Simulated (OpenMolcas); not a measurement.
**Energy and gradient calculation, with input and output: TiH4O4 (part 1 of 2)**

System: TiH4O4.
Method: PBE/def2-SVP, RKS (OpenMolcas 26.06).

The geometry comes from this level: PBE0-D4/def2-TZVP.

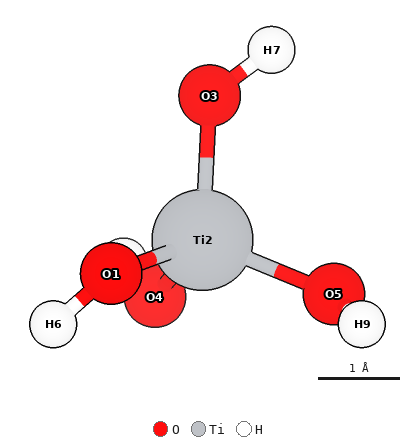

Figure 1. The input geometry (ball-and-stick view, seen at a tilt; atoms are numbered from 1 in the order of the input). Sticks mark near contacts.

**Input file**
```
&GATEWAY
 BasLib = $CurrDir
 Coord
 9
 angstrom
 O       -0.125250       1.268390      -1.272730
 Ti       0.000070       0.000090      -0.000050
 O        1.651710      -0.715310      -0.066120
 O       -1.235630      -1.279200      -0.283830
 O       -0.290490       0.726280       1.622320
 H       -0.813470       1.413950      -1.922910
 H        2.270980      -0.885970       0.644480
 H       -1.123140      -2.176250      -0.600550
 H       -0.334770       1.648010       1.879390
 Basis = def2-SVP
 Group = NoSym

&SEWARD
 GridInput
 Grid=UltraFine
 End of Grid

&SCF
 KSDFT = PBE
 Thresholds = 1e-10 1e-07 1e-07 1e-05
 PrOrbitals = 0

&ALASKA
```

Run as:
```bash
export MOLCAS_MEM=1860
pymolcas job.inp > job.log
```

**What the program printed**
```
--- Start Module: gateway ---

                                              &GATEWAY

                       available to each process: 1.9 GB of memory, 1 thread

 Basis Set     1 Label: O.DEF2-SVP
 Basis set is read from library:.
 basistype.tbl is not found

 Basis Set     2 Label: TI.DEF2-SVP
 Basis set is read from library:.
 basistype.tbl is not found

 Basis Set     3 Label: O.DEF2-SVP
 Basis set is read from library:.
 basistype.tbl is not found

 Basis Set     4 Label: H.DEF2-SVP
 Basis set is read from library:.
 basistype.tbl is not found

++    Symmetry information:
      ---------------------

                    Character Table for C1

                             E
                    a        1  x, y, xy, Rz, z, xz, Ry, yz, Rx, I
--

++    Basis set information:
      ----------------------

      Basis set label: O.DEF2-SVP.........

      Electronic valence basis set:
      ------------------
      Associated Effective Charge   8.000000 au
      Associated Actual Charge      8.000000 au
      Nuclear Model: Point charge

      Shell  nPrim  nBasis  Cartesian Spherical Contaminant
         s       7       3        X
         p       4       2        X
         d       1       1                 X

      Basis set label: TI.DEF2-SVP.........

      Electronic valence basis set:
      ------------------
      Associated Effective Charge  22.000000 au
      Associated Actual Charge     22.000000 au
      Nuclear Model: Point charge

      Shell  nPrim  nBasis  Cartesian Spherical Contaminant
         s      14       5        X
         p       9       3        X
         d       5       2                 X
         f       1       1                 X

      Basis set label: O.DEF2-SVP.........

      Electronic valence basis set:
      ------------------
      Associated Effective Charge   8.000000 au
      Associated Actual Charge      8.000000 au
      Nuclear Model: Point charge

      Shell  nPrim  nBasis  Cartesian Spherical Contaminant
         s       7       3        X
         p       4       2        X
         d       1       1                 X

      Basis set label: H.DEF2-SVP.........

      Electronic valence basis set:
      ------------------
      Associated Effective Charge   1.000000 au
      Associated Actual Charge      1.000000 au
      Nuclear Model: Point charge

      Shell  nPrim  nBasis  Cartesian Spherical Contaminant
         s       4       2        X
         p       1       1        X
--

++    Molecular structure info:
      -------------------------

                    ************************************************
                    **** Cartesian Coordinates / bohr, angstrom ****
                    ************************************************

     Center  Label                x              y              z                     x              y              z
        1      O1              -0.236688       2.396910      -2.405111             -0.125250       1.268390      -1.272730
        2      TI2              0.000132       0.000170      -0.000094              0.000070       0.000090      -0.000050
        3      O3               3.121280      -1.351740      -0.124949              1.651710      -0.715310      -0.066120
        4      O4              -2.335002      -2.417338      -0.536361             -1.235630      -1.279200      -0.283830
        5      O5              -0.548947       1.372470       3.065740             -0.290490       0.726280       1.622320
        6      H6              -1.537236       2.671978      -3.633773             -0.813470       1.413950      -1.922910
        7      H7               4.291530      -1.674241       1.217891              2.270980      -0.885970       0.644480
        8      H8              -2.122427      -4.112516      -1.134875             -1.123140      -2.176250      -0.600550
        9      H9              -0.632624       3.114288       3.551532             -0.334770       1.648010       1.879390

                    ***************************************
                    *    InterNuclear Distances / bohr    *
                    ***************************************

               1 O1            2 TI2           3 O3            4 O4            5 O5            6 H6
    1 O1       0.000000
    2 TI2      3.403608        0.000000
    3 O3       5.525166        3.403647        0.000000
    4 O4       5.574238        3.403642        5.574565        0.000000
    5 O5       5.574693        3.403533        5.574260        5.525195        0.000000
    6 H6       1.810165        4.765048        7.085473        6.010951        6.895573        0.000000
    7 H7       7.085561        4.764791        1.810169        6.894964        6.010592        8.740868
    8 H8       6.895081        4.765205        6.011514        1.810259        7.085626        7.253710
    9 H9       6.012736        4.765728        6.895919        7.085749        1.810227        7.255520

               7 H7            8 H8            9 H9
    7 H7       0.000000
    8 H8       7.253933        0.000000
    9 H9       7.254183        8.741203        0.000000

                    *******************************************
                    *    InterNuclear Distances / angstrom    *
                    *******************************************

               1 O1            2 TI2           3 O3            4 O4            5 O5            6 H6
    1 O1       0.000000
    2 TI2      1.801112        0.000000
    3 O3       2.923792        1.801132        0.000000
    4 O4       2.949760        1.801130        2.949933        0.000000
    5 O5       2.950000        1.801072        2.949772        2.923807        0.000000
    6 H6       0.957898        2.521555        3.749471        3.180858        3.648980        0.000000
    7 H7       3.749517        2.521419        0.957900        3.648658        3.180668        4.625468
    8 H8       3.648720        2.521638        3.181156        0.957948        3.749552        3.838498
    9 H9       3.181803        2.521915        3.649163        3.749617        0.957931        3.839456

               7 H7            8 H8            9 H9
    7 H7       0.000000
    8 H8       3.838616        0.000000
    9 H9       3.838749        4.625645        0.000000
--

            Nuclear Potential Energy            327.33509306 au

--- Stop Module: gateway /rc=_RC_ALL_IS_WELL_ ---

--- Start Module: seward ---

                                              &SEWARD

                       available to each process: 1.9 GB of memory, 1 thread

               SEWARD will generate:
                  Multipole Moment integrals up to order  2
                  Kinetic Energy integrals
                  Nuclear Attraction integrals (point charge)
                  One-Electron Hamiltonian integrals
                  Velocity integrals
                  Orbital angular momentum around (  0.0001   0.0001  -0.0001 )
                  Velocity quadrupole around (  0.0001   0.0001  -0.0001 )
                  Two-Electron Repulsion integrals

                   Integrals are discarded if absolute value <: 1.00E-14
                   Integral cutoff threshold is set to       <: 1.00E-16

            Nuclear Potential Energy            327.33509306 au

      Basis set specifications :
      Symmetry species         a
      Basis functions          107

--- Stop Module: seward /rc=_RC_ALL_IS_WELL_ ---
--- Module seward spent 6 seconds ---

--- Start Module: scf ---

                                                &SCF

                       available to each process: 1.9 GB of memory, 1 thread

 ###############################################################################
 ###     Minimized-density-differences option turned off!                    ###
 ###############################################################################
++    Input section:
      --------------

      Header of the integral files:

      Cartesian coordinates in angstrom:
      -----------------------------------------------------
      No.  Label        X            Y            Z
      -----------------------------------------------------
       1   O1        -0.12525000   1.26839000  -1.27273000
       2   TI2        0.00007000   0.00009000  -0.00005000
       3   O3         1.65171000  -0.71531000  -0.06612000
       4   O4        -1.23563000  -1.27920000  -0.28383000
       5   O5        -0.29049000   0.72628000   1.62232000
       6   H6        -0.81347000   1.41395000  -1.92291000
       7   H7         2.27098000  -0.88597000   0.64448000
       8   H8        -1.12314000  -2.17625000  -0.60055000
       9   H9        -0.33477000   1.64801000   1.87939000
      -----------------------------------------------------
      Nuclear repulsion energy =  327.33509306
--

++    Orbital specifications:
      -----------------------

      Symmetry species               1
                                     a
      Frozen orbitals                0
      Occupied orbitals             29
      Secondary orbitals            78
      Deleted orbitals               0
      Total number of orbitals     107
      Number of basis functions    107
--

      Molecular charge                           0.000

      Numerical integration parameters
      --------------------------------
      Radial quadrature type:                         MHL
      Size of radial grid:                            99
      Lebedev angular grid:                           41
      Angular grid pruned with the crowding factor:  1.00E+10
                                 and fading factor:  1.00E+01
      Screening threshold for integral computation:   1.00E-11
      Radial quadrature accuracy:                     1.00E-25
      Maximum batch size:                             128
      AO values are stored on disk
      The same grid will be used for all iterations.

      DFT functional specifications
      -----------------------------
      Using Libxc version: 6.2.2
      Please cite the following reference:
      S. Lehtola, C. Steigemann, M. J.T. Oliveira, and M. A.L. Marques.,  SoftwareX 7, 1–5 (2018) doi:10.1016/j.softx.2017.11.002

      * Perdew, Burke & Ernzerhof
        - J. P. Perdew, K. Burke, and M. Ernzerhof.,  Phys. Rev. Lett. 77, 3865 (1996) doi:10.1103/PhysRevLett.77.3865
        - J. P. Perdew, K. Burke, and M. Ernzerhof.,  Phys. Rev. Lett. 78, 1396 (1997) doi:10.1103/PhysRevLett.78.1396
      * Perdew, Burke & Ernzerhof
        - J. P. Perdew, K. Burke, and M. Ernzerhof.,  Phys. Rev. Lett. 77, 3865 (1996) doi:10.1103/PhysRevLett.77.3865
        - J. P. Perdew, K. Burke, and M. Ernzerhof.,  Phys. Rev. Lett. 78, 1396 (1997) doi:10.1103/PhysRevLett.78.1396

++    Optimization specifications:
      ----------------------------
```

Time and hardware: the OpenMolcas run behind this (9 atoms in its input) needed 66 s (wall time) on one thread of Intel Xeon Platinum 8259CL (Skylake/Cascade Lake). The host was shared with other jobs.
